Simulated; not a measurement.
**BeSeO4: one candidate of a structure search**

Where does this trial cell of BeSeO4 go when cell and atoms are let free?

Program: an electronic-structure code. Level of theory: DFT PBE, scalar-relativistic, plane waves, PAW. These are calculated values, not measurements.

## (1) The system as given

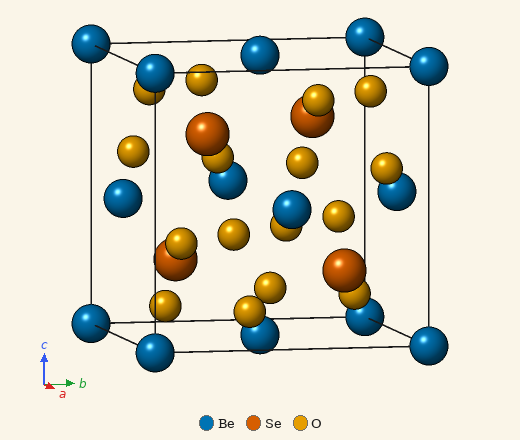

The starting structure, seen slightly off an axis (beryllium blue, selenium orange, oxygen amber). Atoms on the faces are drawn again on the opposite ones. The cell drawn here is the conventional one.

As a file:

```
CELL_PARAMETERS angstrom
0.00000 3.38658 3.38658
3.38658 0.00000 3.38658
3.38658 3.38658 0.00000
ATOMIC_POSITIONS crystal
Be 0.00000 0.00000 0.00000
Se 0.75000 0.75000 0.75000
O 0.87536 0.37488 0.37488
O 0.37488 0.37488 0.37488
O 0.37488 0.87536 0.37488
O 0.37488 0.37488 0.87536
```

Recipe of the guess: species swapped into a database cell of LaLuAl4 (F-43m, No. 216), with Se on the La sites, Be on the Lu sites and O on the Al sites. Lengths come from tabulated atomic sizes and are only a guess.

## (2) A first look at the guess

The input, input.yaml:

```yaml
crystal:
  lattice:
    - [0.0, 3.38658463, 3.38658463]
    - [3.38658463, 0.0, 3.38658463]
    - [3.38658463, 3.38658463, 0.0]
  atoms:
    - { symbol: Be, position: [0.0, 0.0, 0.0] }
    - { symbol: Se, position: [0.75, 0.75, 0.75] }
    - { symbol: O, position: [0.87536398, 0.37487867, 0.37487867] }
    - { symbol: O, position: [0.37487867, 0.37487867, 0.37487867] }
    - { symbol: O, position: [0.37487867, 0.87536398, 0.37487867] }
    - { symbol: O, position: [0.37487867, 0.37487867, 0.87536398] }
basis:
  ecutwfc: 420
kpoints:
  mp_grid: { grid: [4, 4, 4] }
hamiltonian:
  xc: pbe
scf:
  occupations: { method: gaussian, width: 0.1 }
  lower_state_search: "off"
output:
  forces: true
  stress: true
  eigenvalues: true
```

On the command line:

```
> dft run input.yaml --threads 1 --pin off --max-ram 2560MiB --backend cpu --events-out ev --progress --plain --runs-dir out
```

The program printed (excerpt; [...] marks lines left out):

```text
Warning: RAYON_NUM_THREADS=1 ignored (pool sized by the plan → 1); use --threads N
[...]
Pseudopotentials: kind: paw
Pseudopotential: Be, paw, valence charge 2, recommended cutoff 420 eV (normal), Be.paw
Pseudopotential: Se, paw, valence charge 16, recommended cutoff 420 eV (normal), Se.paw
Pseudopotential: O, paw, valence charge 6, recommended cutoff 420 eV (normal), O.paw
Functional definition: PBE
[...]
Crystal: 6 atoms, lattice volume = 77.681 Å³
Basis set: ecut = 420 eV, 1471 PW (Γ), exchange–correlation on 72×72×72 points (8 copies of the dense FFT grid, shifted against one another)
Bands: 27, of which v1, the nominal top of the filled ones, is band 21 counted from 1 (20 counted from 0)
Symmetry: 24 space group operations
[...]
SCF converged after 7 iterations
Free energy (F): -7811.657262 eV
[...]
E sigma→0 (E₀):  -7811.635759 eV
Entropy (-TS):   -0.043007 eV (-7.168 meV/atom)
Fermi energy:    4.548885 eV
[...]
--- Forces (eV/Å), atoms counted from 1 ---
  atom   1  Be    -0.00000000     0.00000000     0.00000000
  atom   2  Se    -0.00000000     0.00000000    -0.00000000
  atom   3  O     -0.19281089     0.19281089     0.19281089
  atom   4  O     -0.19281089    -0.19281089    -0.19281089
  atom   5  O      0.19281089    -0.19281089     0.19281089
  atom   6  O      0.19281089     0.19281089    -0.19281089
[...]
--- Stress (GPa, compression-positive) ---
      -18.223142      -0.000000       0.000000
       -0.000000     -18.223142      -0.000000
        0.000000      -0.000000     -18.223142
  P = ⅓ Tr σ = -18.2231 GPa (-182.231 kbar)
--- Band table (eV; the first three rows and the last of 8) ---
[... band rows left out ...]
[...]
```

Wall time 2.5 s (1 thread of AMD EPYC 7R43 (Zen 3), shared host); peak memory 0.36 GiB.

The probe gives pressure -18.2 GPa, largest force 0.33 eV/Å, gap on this mesh none (metal). A cheap, loose relaxation comes first.

## (3) Spin check on a coarse mesh

The input, input.yaml:

```yaml
crystal:
  lattice:
    - [0.0, 3.38658463, 3.38658463]
    - [3.38658463, 0.0, 3.38658463]
    - [3.38658463, 3.38658463, 0.0]
  atoms:
    - { symbol: Be, position: [0.0, 0.0, 0.0] }
    - { symbol: Se, position: [0.75, 0.75, 0.75] }
    - { symbol: O, position: [0.87536398, 0.37487867, 0.37487867], spin: 1.0 }
    - { symbol: O, position: [0.37487867, 0.37487867, 0.37487867], spin: 1.0 }
    - { symbol: O, position: [0.37487867, 0.87536398, 0.37487867], spin: 1.0 }
    - { symbol: O, position: [0.37487867, 0.37487867, 0.87536398], spin: 1.0 }
basis:
  ecutwfc: 420
kpoints:
  mp_grid: { grid: [4, 4, 4] }
hamiltonian:
  xc: pbe
scf:
  occupations: { method: gaussian, width: 0.1 }
  lower_state_search: "off"
output:
  forces: true
  stress: true
  eigenvalues: true
  populations: true
magnetization:
  spin_polarized: true
```

On the command line:

```
> dft run input.yaml --threads 1 --pin off --max-ram 2560MiB --backend cpu --events-out ev --progress --plain --runs-dir out
```

The program printed (excerpt; [...] marks lines left out):

```text
[...]
SCF converged after 15 iterations
Magnetization: 5.0517 μB (23.5258 up, 18.4742 down)
Absolute magnetization: 5.3497 μB (∫|ρ↑−ρ↓|, with the PAW one-centre terms)
Spin contamination: 0.1064 ħ² per cell (⟨S²⟩ above its minimum at these occupations)
[...]
        0.000000      -0.000000     -12.201529
  P = ⅓ Tr σ = -12.2015 GPa (-122.015 kbar)
--- Band table (eV; the first three rows and the last of 16) ---
[...]
--- Löwdin populations: 6 sites ---
  site symbol       q [e]    m [muB]
     0     Be      0.6466    -0.0865
     1     Se     15.6783     0.1216
     2      O      6.3399     1.2716
     3      O      6.3399     1.2716
     4      O      6.3399     1.2716
     5      O      6.3399     1.2716
  spilling = 0.007511 (of n_electrons = 42.000000)
```

It took 8.3 s on 1 thread of AMD EPYC 7R43 (Zen 3), shared host; peak memory 0.38 GiB.

Site by site:

| atom | moment in the atom's sphere (μB) | Löwdin electrons |
| --- | --- | --- |
| Be1 | -0.09 | 0.65 |
| Se2 | 0.12 | 15.68 |
| O3 | 1.24 | 6.34 |
| O4 | 1.24 | 6.34 |
| O5 | 1.24 | 6.34 |
| O6 | 1.24 | 6.34 |

The Löwdin counts miss 0.32 of the 42 electrons, which the atomic orbitals do not span, so they are no charges.

The same cell is solved with trial moments on O. The largest site moment that stays is 1.24 μB and the cell's total 5.05 μB. The workflow keeps spin only above 0.25 μB on a site, so spin is kept from here on.

## (4) Rough relaxation on the coarse mesh

input.yaml: that of step 3 with these lines changed.

```diff
@@ -28 +28,6 @@
   spin_polarized: true
+relax:
+  adjacent_minimum: "off"
+  f_tol: 0.04
+  max_steps: 70
+  cell: { stress_tol: 0.4 }
```

On the command line:

```
> dft run input.yaml --threads 1 --pin off --max-ram 2560MiB --backend cpu --events-out ev --progress --plain --runs-dir out
```

The program printed:

```text
Warning: RAYON_NUM_THREADS=1 ignored (pool sized by the plan → 1); use --threads N
Engine: dft, x86_64-unknown-linux-gnu
Pseudopotentials: kind: paw
Pseudopotential: Be, paw, valence charge 2, recommended cutoff 420 eV (normal), Be.paw
Pseudopotential: Se, paw, valence charge 16, recommended cutoff 420 eV (normal), Se.paw
Pseudopotential: O, paw, valence charge 6, recommended cutoff 420 eV (normal), O.paw
Functional definition: PBE
  parameter kappa = 0.804
  parameter beta = 0.06672455060314922
  exchange = pbe_x(kappa = kappa, mu = beta*pi^2/3)
  correlation = pbe_c(beta = beta)
Crystal: 6 atoms, lattice volume = 77.681 Å³
Basis set: ecut = 420 eV, 1471 PW (Γ), exchange–correlation on 72×72×72 points (8 copies of the dense FFT grid, shifted against one another)
Bands: 29, of which v1, the nominal top of the filled ones, is band 21 counted from 1 (20 counted from 0)
Symmetry: 24 space group operations
Space group: F-43m (ITA 216), of the structure as read, at distance tolerance 4.3e-5 Å
Magnetic group: BNS 216.74 (UNI 1576), of the structure as read, at distance tolerance 4.3e-5 Å
k-points: 8 of 64 (time reversal used)
Non-local potential: Be, projectors of the file, l = 0: 2, l = 1: 2, l = 2: 1
Non-local potential: Se, projectors of the file, l = 0: 2, l = 1: 2, l = 2: 3, l = 3: 1
Non-local potential: O, projectors of the file, l = 0: 2, l = 1: 2, l = 2: 1
PAW form: soft (Blöchl's): semilocal exchange-correlation on the pseudo side does not see the compensation charge
PAW one-centre angular grid: Be, 110 points (default); XC on 64 Gauss nodes
PAW one-centre angular grid: Se, 590 points (default); XC on 64 Gauss nodes
PAW one-centre angular grid: O, 110 points (default); XC on 64 Gauss nodes
Starting moments: Σ|m| = 4 μB on 4 of 6 sites
Initial wavefunctions: pseudopotential atomic-orbital guess
Functional: x = pbe(κ = 0.804, μ = 0.2195149727645171), c = pbe(β = 0.06672455060314922)
SCF iter   1: F=—  HF=-7813.257683 eV  |F-HF|=—  |Δ(HF+E_count)|=         —  Δρ=4.74e-2 (↑4.74e-2 ↓3.92e-2)  dr2=8.66e0  dr2_m=1.30e-1  M=4.145 μB ∫|m|=4.244 μB  β_m=1.00  ethr=3.10e-3  ⟨swp⟩=7.6  Hψ=1974  notcnv=0
preconditioner: auto → none  [insulator: Δε(μ)=0.139 eV  Ē_g=9.482 eV  σ=0.100 eV  W_gap=0.67  n_scr=14 (ndim 8)  ℏωp=23.8 eV  f_vac=0.000  D(μ)=1.69/eV (n_scr^D=14)  ε∞_Penn≈7.3]
SCF iter   2: F=—  HF=-7814.061092 eV  |F-HF|=—  |Δ(HF+E_count)|=   8.03e-1  Δρ=6.61e-2 (↑6.61e-2 ↓5.81e-2)  dr2=1.78e1  dr2_m=4.11e-1  M=3.473 μB ∫|m|=3.611 μB  β_m=0.30  ethr=3.10e-3  ⟨swp⟩=2.9  Hψ=973  notcnv=0  defer=26
preconditioner: auto → Kerker (q_TF=auto, 2.463 Å⁻¹)  [metal: Δε(μ)=0.016 eV  Ē_g=9.839 eV  σ=0.100 eV  W_gap=0.09  n_scr=14 (ndim 8)  ℏωp=23.8 eV  f_vac=0.000  D(μ)=5.86/eV (n_scr^D=58)]
spin=Collinear: Kerker preconditioning applied to the charge; magnetization (m = ρ↑ − ρ↓) channel mixes plain (no charge-response kernel on spin).
SCF iter   3: F=—  HF=-7812.222053 eV  |F-HF|=—  |Δ(HF+E_count)|=    1.84e0  Δρ=2.13e-2 (↑2.13e-2 ↓1.58e-2)  dr2=4.79e-1  dr2_m=1.63e-1  M=4.180 μB ∫|m|=4.357 μB  β_m=1.00  ethr=3.10e-3  ⟨swp⟩=2.1  Hψ=817  notcnv=0  defer=28
SCF iter   4: F=—  HF=-7812.164338 eV  |F-HF|=—  |Δ(HF+E_count)|=   5.77e-2  Δρ=1.04e-2 (↑8.03e-3 ↓1.04e-2)  dr2=1.41e-1  dr2_m=3.57e-2  M=4.382 μB ∫|m|=4.606 μB  β_m=1.00  ethr=1.14e-3  ⟨swp⟩=2.2  Hψ=652  notcnv=0  defer=28
SCF iter   5: F=—  HF=-7812.157773 eV  |F-HF|=—  |Δ(HF+E_count)|=   6.56e-3  Δρ=5.54e-3 (↑4.29e-3 ↓5.54e-3)  dr2=7.68e-3  dr2_m=1.51e-2  M=4.512 μB ∫|m|=4.776 μB  β_m=1.00  ethr=3.37e-4  ⟨swp⟩=2.2  Hψ=732  notcnv=0  defer=28
SCF iter   6: F=—  HF=-7812.183824 eV  |F-HF|=—  |Δ(HF+E_count)|=   2.61e-2  Δρ=4.63e-3 (↑4.63e-3 ↓1.92e-3)  dr2=1.43e-2  dr2_m=6.92e-3  M=4.607 μB ∫|m|=4.887 μB  β_m=0.30  ethr=1.83e-5  ⟨swp⟩=2.2  Hψ=684  notcnv=0  defer=28
Mixer restart at iter 6: flushing history
spin-set hold released at iteration 6 (site moments contracting): the magnetisation degrees of freedom join the quasi-Newton model from the next iteration; the mixer history was flushed
SCF iter   7: F=—  HF=-7812.210966 eV  |F-HF|=—  |Δ(HF+E_count)|=   2.71e-2  Δρ=3.57e-3 (↑3.57e-3 ↓2.93e-3)  dr2=2.17e-3  dr2_m=7.19e-3  M=4.653 μB ∫|m|=4.938 μB  β_m=0.65  ethr=1.83e-5  ⟨swp⟩=1.6  Hψ=515  notcnv=0  defer=26
SCF iter   8: F=—  HF=-7812.250916 eV  |F-HF|=—  |Δ(HF+E_count)|=   4.00e-2  Δρ=5.04e-3 (↑5.04e-3 ↓2.18e-3)  dr2=1.06e-2  dr2_m=8.62e-3  M=4.837 μB ∫|m|=5.132 μB  β_m=0.71  ethr=5.16e-6  ⟨swp⟩=2.0  Hψ=837  notcnv=0  defer=26
SCF iter   9: F=—  HF=-7812.255201 eV  |F-HF|=—  |Δ(HF+E_count)|=   4.28e-3  Δρ=2.18e-3 (↑1.61e-3 ↓2.18e-3)  dr2=1.63e-3  dr2_m=2.46e-3  M=4.963 μB ∫|m|=5.267 μB  β_m=0.86  ethr=5.16e-6  ⟨swp⟩=2.0  Hψ=844  notcnv=0  defer=24
SCF iter  10: F=—  HF=-7812.256720 eV  |F-HF|=—  |Δ(HF+E_count)|=   1.52e-3  Δρ=3.89e-4 (↑3.89e-4 ↓3.85e-4)  dr2=1.13e-4  dr2_m=9.00e-5  M=5.042 μB ∫|m|=5.349 μB  β_m=0.87  ethr=3.89e-6  ⟨swp⟩=2.1  Hψ=735  notcnv=0  defer=24
SCF iter  11: F=—  HF=-7812.256821 eV  |F-HF|=—  |Δ(HF+E_count)|=   1.02e-4  Δρ=1.75e-4 (↑1.75e-4 ↓1.56e-4)  dr2=2.94e-5  dr2_m=1.69e-5  M=5.037 μB ∫|m|=5.342 μB  β_m=0.93  ethr=2.68e-7  ⟨swp⟩=2.0  Hψ=772  notcnv=0  defer=24
SCF iter  12: F=—  HF=-7812.256855 eV  |F-HF|=—  |Δ(HF+E_count)|=   3.38e-5  Δρ=9.96e-5 (↑7.58e-5 ↓9.96e-5)  dr2=6.81e-6  dr2_m=4.60e-6  M=5.043 μB ∫|m|=5.348 μB  β_m=0.92  ethr=7.00e-8  ⟨swp⟩=2.0  Hψ=782  notcnv=0  defer=24
SCF iter  13: F=—  HF=-7812.256861 eV  |F-HF|=—  |Δ(HF+E_count)|=   5.92e-6  Δρ=3.34e-5 (↑3.34e-5 ↓2.75e-5)  dr2=7.23e-8  dr2_m=6.33e-7  M=5.051 μB ∫|m|=5.356 μB  β_m=0.96  ethr=2.38e-10  ⟨swp⟩=5.4  Hψ=2133  notcnv=0
SCF iter  14: F=—  HF=-7812.256862 eV  |F-HF|=—  |Δ(HF+E_count)|=   6.18e-7  Δρ=2.10e-5 (↑2.10e-5 ↓1.58e-5)  dr2=3.92e-8  dr2_m=2.38e-7  M=5.051 μB ∫|m|=5.356 μB  β_m=0.98  ethr=1.72e-10  ⟨swp⟩=4.5  Hψ=1589  notcnv=0
SCF iter  15: F=-7812.256862 eV  HF=-7812.256862 eV  |F-HF|=9.67e-9  |Δ(HF+E_count)|=   1.88e-7  Δρ=4.20e-6 (↑4.20e-6 ↓3.03e-6)  dr2=1.77e-8  dr2_m=6.67e-9  M=5.052 μB ∫|m|=5.356 μB  ethr=9.32e-11  ⟨swp⟩=3.5  Hψ=1347  notcnv=0
SCF 1 converged in 15 iterations: F = -7812.256862 eV  dr2 = 1.77e-8
relax step   1: F+E_penalty+E_count = -7812.25686182 eV  Δ(F+E_penalty+E_count) = +0.000e0 eV  max|allowed force component| = 5.382e-2 eV/Å  Δτ_max = 0.0000 Å  P = -12.202 GPa  Ω = 77.681 Å³  (15 SCF iters, dr2 threshold 1.00e-7 eV, accepted)
[... from here on, the SCF cycles and remarks between the steps are left out ...]
relax step   2: F+E_penalty+E_count = -7812.92751796 eV  Δ(F+E_penalty+E_count) = -6.707e-1 eV  max|allowed force component| = 4.743e-3 eV/Å  Δτ_max = 0.0072 Å  P = -4.816 GPa  Ω = 66.865 Å³  energy of the carried Pulay correction = +4.914e-2 eV  (9 SCF iters, dr2 threshold 6.00e-7 eV, accepted)
relax step   3: F+E_penalty+E_count = -7812.99687874 eV  Δ(F+E_penalty+E_count) = -6.936e-2 eV  max|allowed force component| = 2.561e-2 eV/Å  Δτ_max = 0.0029 Å  P = +3.188 GPa  Ω = 61.298 Å³  energy of the carried Pulay correction = +7.742e-2 eV  (8 SCF iters, dr2 threshold 6.00e-7 eV, accepted)
relax step   4: F+E_penalty+E_count = -7813.00321201 eV  Δ(F+E_penalty+E_count) = -6.333e-3 eV  max|allowed force component| = 4.175e-3 eV/Å  Δτ_max = 0.0036 Å  P = -0.379 GPa  Ω = 63.310 Å³  energy of the carried Pulay correction = +6.694e-2 eV  (8 SCF iters, dr2 threshold 6.00e-7 eV, accepted)
relax step   5: F+E_penalty+E_count = -7812.98114876 eV  Δ(F+E_penalty+E_count) = +2.206e-2 eV  max|allowed force component| = 3.979e-3 eV/Å  Δτ_max = 0.0000 Å  P = -1.214 GPa  Ω = 63.310 Å³  stress off target by 1.21e0 GPa  SCF on the basis re-selected at this cell (its energy is not comparable with the rows above)  (6 SCF iters)
relax step   6: F+E_penalty+E_count = -7812.98745004 eV  Δ(F+E_penalty+E_count) = -6.301e-3 eV  max|allowed force component| = 1.252e-2 eV/Å  Δτ_max = 0.0030 Å  P = +0.071 GPa  Ω = 62.546 Å³  energy of the carried Pulay correction = +3.561e-3 eV  (7 SCF iters, dr2 threshold 6.00e-7 eV, accepted)
relax step   7: F+E_penalty+E_count = -7812.98442037 eV  Δ(F+E_penalty+E_count) = +3.030e-3 eV  max|allowed force component| = 1.261e-2 eV/Å  Δτ_max = 0.0000 Å  P = -0.002 GPa  Ω = 62.546 Å³  stress off target by 2.47e-3 GPa  SCF on the basis re-selected at this cell (its energy is not comparable with the rows above)  (4 SCF iters)
basis re-selected at this cell: Δ(F+E_penalty+E_count) = +3.030e-3 eV, ΔP = -0.073 GPa vs the last step (what re-selecting the basis moved, of the pressure what is left beyond the Pulay correction that the steps carried, after the strain that the cell walked since its last selection, with what the two solves' SCF thresholds leave and, on support functions, any second-order correction that the steps lacked; it is no measure of the basis error at this ecutwfc). This SCF's stress stands 2.47e-3 GPa from its target on what of the cell is left free (relax.cell.stress_tol is 4.00e-1 GPa) and its largest allowed force component is 1.26e-2 eV/Å (relax.f_tol is 4.00e-2 eV/Å): within both
SCF converged after 4 iterations
Magnetization: 3.6218 μB (22.8109 up, 19.1891 down)
Absolute magnetization: 3.7947 μB (∫|ρ↑−ρ↓|, with the PAW one-centre terms)
Spin contamination: 0.0705 ħ² per cell (⟨S²⟩ above its minimum at these occupations)
Per-site moments (μB) at R_I (Å): [(-0.05243558348169257, 1.0767712865304029), (0.0832002598102067, 1.0784079913165616), (0.8719289703725335, 0.9112861548562168), (0.8719289703725335, 0.9112861548562168), (0.8719289703725327, 0.9112861548562168), (0.8719289703725343, 0.9112861548562168)]
Free energy (F): -7812.984420 eV
Harris-Foulkes:  -7812.984420 eV  (|F-HF|=6.18e-10)
Internal energy: -7812.966062 eV  (E = F + TS)
E sigma→0 (E₀):  -7812.975241 eV
Entropy (-TS):   -0.018358 eV (-3.060 meV/atom)
Fermi energy:    7.527113 eV
--- Per-component energies (eV) ---
  E_band       = -404.300626
  E_kinetic    = 806.371792
  E_local      = -3450.022339  (includes V_loc(G=0)·N_el)
  E_nonlocal   = -393.230676
  E_hartree    = 1517.751281
  E_xc         = -408.276856
  E_vxc        = -481.384907  (∫ρ·V_xc dr)
  E_paw        = -2598.088660  (= ΣΔE_a)
  E_vpaw       = 78.455818  (= ΣTr[D̂ρ^β])
  E_aug_tail   = 0.008159  (compensation charges beyond the density's cutoff)
  E_ewald      = -3287.478763
  E_smearing   = -0.018358  (= −TS)
  E_closure    = 0.000000  (closes the sum)
  Σ components = -7812.984420   (vs F -7812.984420, Δ=0.00e0)
--- Forces (eV/Å), atoms counted from 1 ---
  atom   1  Be    -0.00000000     0.00000000    -0.00000000
  atom   2  Se    -0.00000000     0.00000000    -0.00000000
  atom   3  O      0.01260960    -0.01260960    -0.01260960
  atom   4  O      0.01260960     0.01260960     0.01260960
  atom   5  O     -0.01260960     0.01260960    -0.01260960
  atom   6  O     -0.01260960    -0.01260960     0.01260960
  max |Σ_I F_I| component: 1.65e-16 eV/Å
--- Stress (GPa, compression-positive) ---
       -0.002472       0.000000       0.000000
        0.000000      -0.002472       0.000000
        0.000000       0.000000      -0.002472
  P = ⅓ Tr σ = -0.0025 GPa (-0.025 kbar)
--- Band table (eV; the first three rows and the last of 16) ---
  k-point 0 ↑: bands = ["-41.4321", "-41.4321", "-41.4321", "-41.4292", "-41.4292", "-13.1252", "-9.4808", "-9.4808", "-9.4808", "-4.9183", "0.3408", "1.4292", "1.4292", "1.4292", "3.2424", "3.2424", "6.0791", "6.0791", "6.0791", "6.9164", "6.9164", "6.9164", "7.7358", "7.7358", "7.7358", "9.1377", "13.8101", "13.8101", "13.8101"]
[... 3 lines left out ...]
--- Relaxed structure (5 steps of the walk, 5 accepted, 2 SCFs on fresh bases) ---
  F+E_penalty+E_count = -7812.98442037 eV   max|allowed force component| = 1.261e-2 eV/Å   (the final SCF, on the basis selected at the relaxed cell)
  cell:  # Å, volume = 62.5457 Å³
    - [-4.8482772203336156e-33, 3.1505697234485406, 3.1505697234485406]
    - [3.1505697234485406, -6.984487904801281e-33, 3.1505697234485406]
    - [3.1505697234485406, 3.1505697234485406, -8.462145348777026e-33]
  atoms:
    - { symbol: Be, position: [4.857759309721386e-17, 4.8513563858854865e-17, 4.864162233557282e-17] }
    - { symbol: Se, position: [0.7500000000000001, 0.7500000000000001, 0.7500000000000001] }
    - { symbol: O, position: [0.8781327007998903, 0.37395576640003664, 0.3739557664000366] }
    - { symbol: O, position: [0.37395576640003664, 0.37395576640003664, 0.37395576640003664] }
    - { symbol: O, position: [0.37395576640003664, 0.8781327007998903, 0.3739557664000366] }
    - { symbol: O, position: [0.37395576640003664, 0.37395576640003664, 0.8781327007998903] }
--- Löwdin populations: 6 sites ---
  site symbol       q [e]    m [muB]
     0     Be      0.5921    -0.0412
     1     Se     15.5681     0.1011
     2      O      6.3716     0.9029
     3      O      6.3716     0.9029
     4      O      6.3716     0.9029
     5      O      6.3716     0.9029
  spilling = 0.008417 (of n_electrons = 42.000000)
```

Run time: 41 s. Hardware: 1 thread of AMD EPYC 7R43 (Zen 3), shared host; peak memory 0.42 GiB.

Step by step:

```csv
step,energy from step 1 (eV/cell),largest force component (eV/Å),pressure (GPa),volume (Å³)
1,0.0000,0.0538,-12.20,77.68
2,-0.6707,0.0047,-4.82,66.87
3,-0.7400,0.0256,3.19,61.30
4,-0.7463,0.0042,-0.38,63.31
5,-0.7243,0.0040,-1.21,63.31
6,-0.7306,0.0125,0.07,62.55
7,-0.7276,0.0126,0.00,62.55
```

Step 1 is the start. Steps 5, 7 each repeat the geometry before them on a plane-wave basis chosen anew, so the energy can jump there without any move.

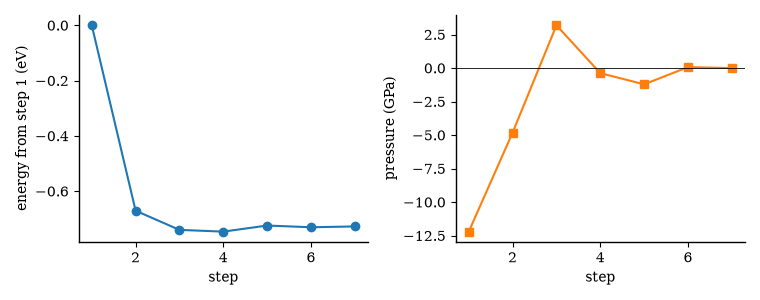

Energy and pressure along the relaxation.

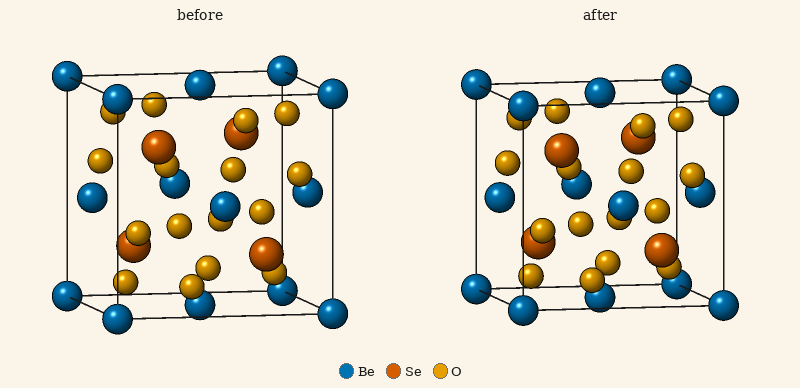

Before and after, at one scale.

Lengths and angles in the start's conventional setting:

|  | before | after | change |
| --- | --- | --- | --- |
| a (Å) | 6.773 | 6.301 | -7.0 % |
| b (Å) | 6.773 | 6.301 | -7.0 % |
| c (Å) | 6.773 | 6.301 | -7.0 % |
| volume (Å³/atom) | 12.95 | 10.42 | -19.5 % |
| shortest distance (Å) | 2.392 | 2.209 | -7.7 % |
| space group (0.01 Å) | F-43m | F-43m | same |

The run keeps the 24 symmetry operations of the start, so it could not have lowered the symmetry.

Site by site:

| atom | moment in the atom's sphere (μB) | Löwdin electrons |
| --- | --- | --- |
| Be1 | -0.05 | 0.59 |
| Se2 | 0.08 | 15.57 |
| O3 | 0.87 | 6.37 |
| O4 | 0.87 | 6.37 |
| O5 | 0.87 | 6.37 |
| O6 | 0.87 | 6.37 |

The Löwdin counts miss 0.35 of the 42 electrons, which the atomic orbitals do not span, so they are no charges.

(Continued in part 2 of 3.)
